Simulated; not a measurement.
# The substitutional impurity S_F in NaAsF6 (R-3) at charge −1, part 2 of 2

Wanted: the geometry of S_F at charge −1 in NaAsF6 (R-3), and the states that it brings. We take a cell of 64 host atoms with 1 F taken out and 1 S put in.

Plane-wave PAW DFT, PBEsol; relaxation and single points of a defect supercell at fixed charge in a uniform background.

So far: Starting point; Relaxing the atoms, PBEsol.

**3. Single point on the relaxed structure**

Level of this step: plane-wave PAW DFT, PBEsol; single point of a charged defect supercell on the structure relaxed with PBEsol.

The relaxed structure is kept and the sampling changed to a 2×2×2 shifted mesh. This run also reports how far each state near the gap is spread.

The sampling is now a 2×2×2 shifted mesh.

qm1.point/input.yaml reads:

```yaml
crystal:
  checkpoint: "../qm1.relax.run"
  host: checkpoint
total_charge: -1
basis:
  ecutwfc: 420
  xc_grid: 2
hamiltonian:
  xc: pbesol
kpoints:
  mp_grid: { grid: [2, 2, 2], shift: [0.5, 0.5, 0.5] }
scf:
  occupations: { method: fermi_dirac, width: 0.01 }
  max_iter: 100
output:
  forces: true
  eigenvalues: true
  charged_corrections:
    epsilon: 1.84
    static_epsilon: [3.75, 3.75, 3.97]
    defect_position: [0.447889, 0.340623, 0.604626]
  eigenstates: { localisation: true }
  populations: true
  band_densities: [{ bands: [v1, v1] }, { bands: [c1, c1] }]
  write_density: true
  write_potential: true
  volumetric_format: npy
  elf: true
checkpoint:
  read: "../qm1.relax.run"
  write: "../qm1.point.run"
  compress: false
  write_wavefunctions: false
  write_every: 100000
```

Launch:

```bash
> dft run input.yaml --threads 4 --pin off --max-ram 7536MiB --backend cpu --events-out ev --progress --plain --runs-dir out
```

Numbers of over 12 decimals in the logs are rounded to 6 here.

Output:

```text
[...]
crystal.checkpoint: the structure is that of <dir>, a `relax` run, at its step 11: its result, under pbesol at a charge of -1 e; 64 atoms read, 0 with a starting moment; crystal.structure_sha256 for this input is
[...]
Crystal: 64 atoms, lattice volume = 948.449 Å³
Basis set: ecut = 420 eV, 18487 PW (Γ), exchange–correlation on 160×160×160 points (8 copies of the dense FFT grid, shifted against one another)
Bands: 328, of which v1, the nominal top of the filled ones, is band 264 counted from 1 (263 counted from 0)
Symmetry: 1 space group operations
[...]
k-points: 4 of 8 (time reversal used)
[...]
SCF iter   5: F=-88832.165998 eV  HF=-88832.165998 eV  |F-HF|=2.23e-8  |Δ(HF+E_count)|=   2.86e-8  Δρ=3.09e-6  dr2=8.29e-8  ethr=1.89e-11  ⟨swp⟩=10.0  Hψ=7981  notcnv=0
SCF 1 converged in 5 iterations: F = -88832.165998 eV  dr2 = 8.29e-8
[...]
SCF converged after 5 iterations
Free energy (F): -88832.165998 eV
[...]
Internal energy: -88832.165998 eV  (E = F + TS)
E sigma→0 (E₀):  -88832.165998 eV
Fermi energy:    3.594481 eV
[...]
--- Forces (eV/Å), atoms counted from 1 ---
  atom   1  Na     0.00008817     0.00343494     0.00358254
  atom   2  As    -0.00637083     0.00313222     0.00085233
  [... 6 atoms left out ...]
  atom   9  Na    -0.01252329    -0.00611225    -0.00948516
  [... 1 atom left out ...]
  atom  11  F      0.00893131     0.00700864    -0.00474608
  atom  12  S     -0.00441700     0.00980219     0.00297141
  atom  13  F     -0.00491402     0.00483654    -0.00073323
  atom  14  F     -0.00206851    -0.00278925    -0.00094147
  [... 6 atoms left out ...]
  atom  21  F      0.00939726    -0.00696079     0.00488644
  [... 8 atoms left out ...]
  atom  30  F      0.00570480     0.00482471    -0.00858495
  [... 4 atoms left out ...]
  atom  35  F     -0.00127203    -0.00736476    -0.00495111
  [... 12 atoms left out ...]
  atom  48  F     -0.00549047     0.00606415     0.00726742
  [... 9 atoms left out ...]
  atom  58  As     0.00881763    -0.01120827     0.01153318
  [... 6 atoms left out ...]
  max |Σ_I F_I| component: 9.16e-5 eV/Å
--- Charged-cell corrections in eV (Makov–Payne, q = -1.000 e, ε = 1.840 of the electrons, [3.750, 3.750, 3.970] with the ions) ---
[...]
E_corr1          = +1.149344  (monopole, q²α_M/2εL)
  F Makov-Payne    = n/a  (the rows are of the electrons' constant alone; dft place-levels tells what screens the charge)
[...]
--- Band table (eV) ---
[...]
[... further k-points left out ...]
--- Löwdin populations: 64 sites ---
  site symbol       q [e]
     0     Na      8.2009
     1     As     12.7458
  [... 6 atoms left out ...]
     8     Na      8.2374
  [... 1 atom left out ...]
    10      F      7.4572
    11      S      6.5719
    12      F      7.4581
    13      F      7.4570
  [... 6 atoms left out ...]
    20      F      7.4946
  [... 8 atoms left out ...]
    29      F      7.5081
  [... 4 atoms left out ...]
    34      F      7.5055
  [... 12 atoms left out ...]
    47      F      7.5211
  [... 9 atoms left out ...]
    57     As     13.1647
  [... 6 atoms left out ...]
  spilling = 0.004830 (of n_electrons = 528.000000)
--- Band densities, each state counted as filled ---
  window                                       electrons  max residual (eV)  cut levels
  bands: [v1, v1]                               2.000000             2.1e-9           0
  bands: [c1, c1]                               2.000000             1.8e-4           0
```

Run time: 90 s. Hardware: 4 threads of Arm Neoverse V1, shared host; peak memory 5.2 GiB.

Reading the cycles: dr2 is the Hartree energy of the density residual (eV), the measure of convergence; HF is the Harris–Foulkes estimate of the energy, which meets the free energy F at convergence.

Under PBEsol at a 2×2×2 shifted mesh the largest force component on this structure is 0.01 eV/Å.

States next to the filling edge at the first k-point, on the run's own zero (eigenstates.tsv). The participation number counts the atoms that a state is spread over, of 64; bands count from 0.

| spin | band | energy (eV) | occupation | participation | largest share on | share |
| --- | --- | --- | --- | --- | --- | --- |
| both | 258 | -0.489 | 2.00 | 3.4 | F55 | 0.48 |
| both | 259 | -0.372 | 2.00 | 2.8 | F55 | 0.54 |
| both | 260 | -0.339 | 2.00 | 4.5 | F35 | 0.28 |
| both | 261 | 0.340 | 2.00 | 4.7 | S12 | 0.39 |
| both | 262 | 2.400 | 2.00 | 1.7 | S12 | 0.76 |
| both | 263 | 2.523 | 2.00 | 1.7 | S12 | 0.76 |
| both | 264 | 4.654 | 0.00 | 49.0 | As50 | 0.05 |
| both | 265 | 5.157 | 0.00 | 32.7 | As50 | 0.08 |
| both | 266 | 5.258 | 0.00 | 22.4 | As50 | 0.12 |
| both | 267 | 5.285 | 0.00 | 19.1 | As26 | 0.14 |
| both | 268 | 5.339 | 0.00 | 21.4 | As10 | 0.10 |

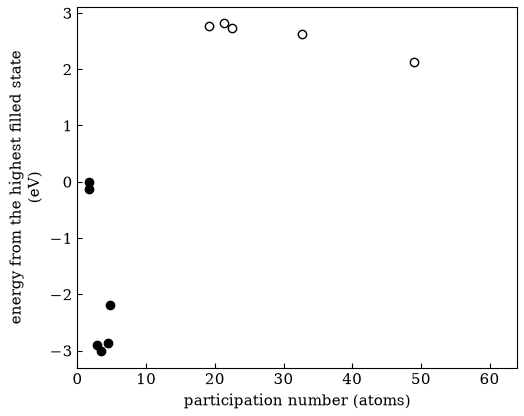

States next to the filling edge at the first k-point: energy against spread. Filled marks are occupied, open marks empty.

Under PBEsol at the first k-point of a 2×2×2 shifted mesh, the highest filled state is spread over 2 of 64 atoms, and the lowest empty one, 2.13 eV above it, is spread over 49 of 64 atoms.

Valence electrons by atom (Löwdin), nearest atoms first, with the excess over far atoms of the same element, which can also hold differences between inequivalent host sites (the log counts sites from 0):

| atom | distance from the centre (Å) | electrons | excess |
| --- | --- | --- | --- |
| S12 | 0.80 | 6.572 | - |
| As58 | 1.95 | 13.165 | 0.418 |
| Na9 | 2.25 | 8.237 | 0.033 |
| F21 | 2.40 | 7.495 | 0.036 |
| F30 | 2.57 | 7.508 | 0.049 |
| F35 | 3.00 | 7.506 | 0.047 |
| F48 | 3.16 | 7.521 | 0.062 |
| F13 | 3.24 | 7.458 | -0.001 |

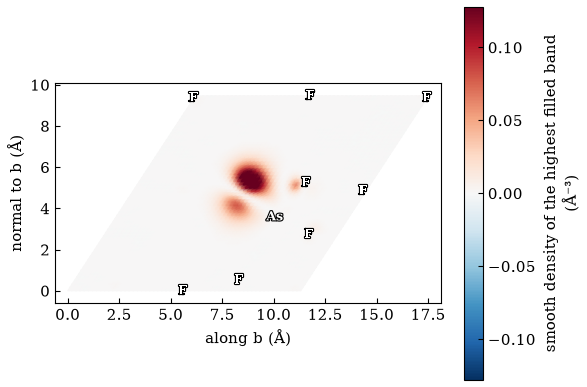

Smooth density of the highest filled band in the bc plane at fractional x = 0.448, through the centre, with atoms of F and As within 0.45 Å of it.

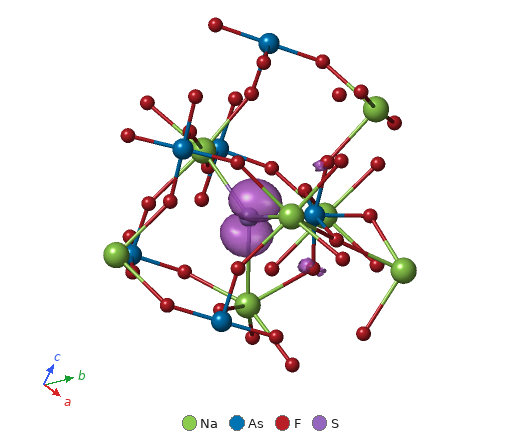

Surface of smooth density of the highest filled band = 0.14 Å⁻³, which holds about 50 % of the integral of its size. Atoms within 5.5 Å of the centre are drawn. Bonds to atoms that aren't drawn are left out.

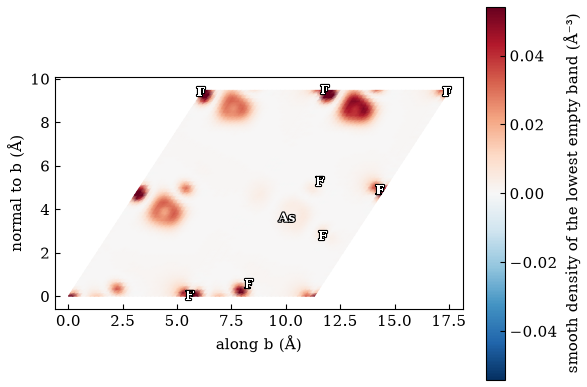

Smooth density of the lowest empty band in the bc plane at fractional x = 0.448, through the centre, with atoms of F and As within 0.45 Å of it.

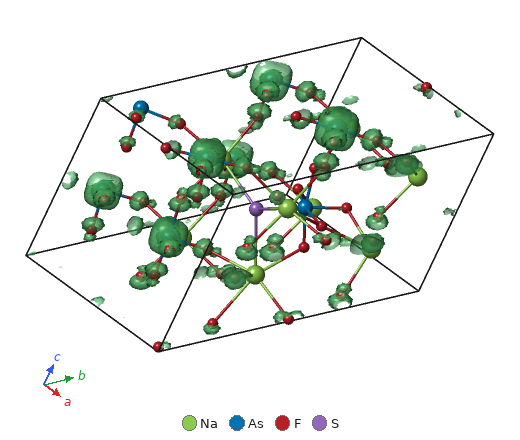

Surfaces of smooth density of the lowest empty band = ±0.018 Å⁻³, which hold about 50 % of the integral of its size. The two colours are the two signs. Bonds to atoms that aren't drawn are left out.

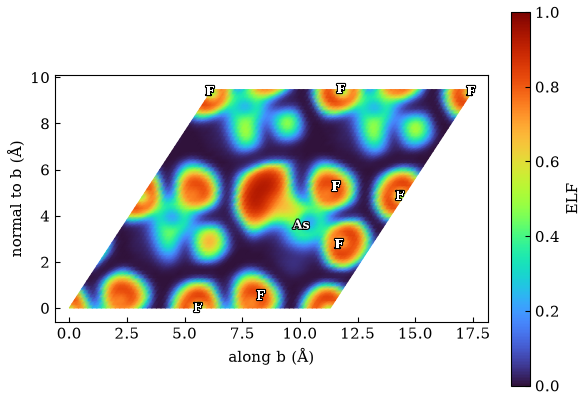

ELF in the bc plane at fractional x = 0.448, through the centre, with atoms of F and As within 0.45 Å of it. It is the smooth field of the valence electrons, not physical close to the nuclei.

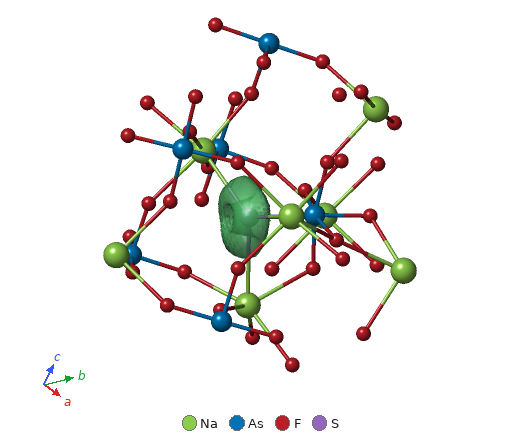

Surface of ELF = 0.85. Atoms within 5.5 Å of the centre are drawn. Bonds to atoms that aren't drawn are left out.

**4. Results**

* charge: −1
* total moment: none, the run has no spin polarisation
* energy gained in the first finished relaxation of this state as set up: 5.55 eV, from the randomly displaced start
* largest displacement from the ideal sites: 1.02 Å
* neighbours of S12: As 2.14, Na 2.78, F 2.91, Na 2.92, Na 2.93, F 2.93, F 2.95 Å
* move of S12 off its site: 0.80 Å
* highest filled state at the first k-point: spread over 2 of 64 atoms
* lowest empty state at the first k-point: 2.13 eV above it, spread over 49 of 64 atoms

What this shows: At charge −1 the cell relaxes by 5.55 eV from its start (a figure that depends in part on that start) in its first finished relaxation; after the last one (PBEsol) atoms stand up to 1.02 Å from the ideal sites; at the first k-point the highest filled state is spread over 2 of 64 atoms and the lowest empty one lies 2.13 eV above it. The energy fell by 5.547 eV from the randomly displaced start; against the sites as typed, F48 ends farthest off, by 1.02 Å, once the mean shift is taken out. S12 ends 0.80 Å from where it was put, so the defect's name tells the start alone. Atoms in the farther half of the cell moved by 0.10 Å (median): the host may distort by itself, the coarse k-points may move its atoms, or the cell is too small for the defect's strain, so these moves and energies may not be those of an isolated defect. Keep in mind: PBEsol makes the gap too small and tends to spread out bound carriers.

[Logs are printed without paths, hosts, clocks, repeated set-up lines and the standing remarks that a program may print on its own settings, such as how far it seeks lower states.]

[Hosts, paths, dates, database ids (printed as entryN), source tags and the programs' standing remarks are cut or masked in the printed files.]

[A defect's name tells the site on which it was built; relaxed atoms can leave that site.]

[For some hosts the program warned that the k-mesh of the response run may be too coarse for force constants and the static dielectric constant; such warnings are not shown here.]
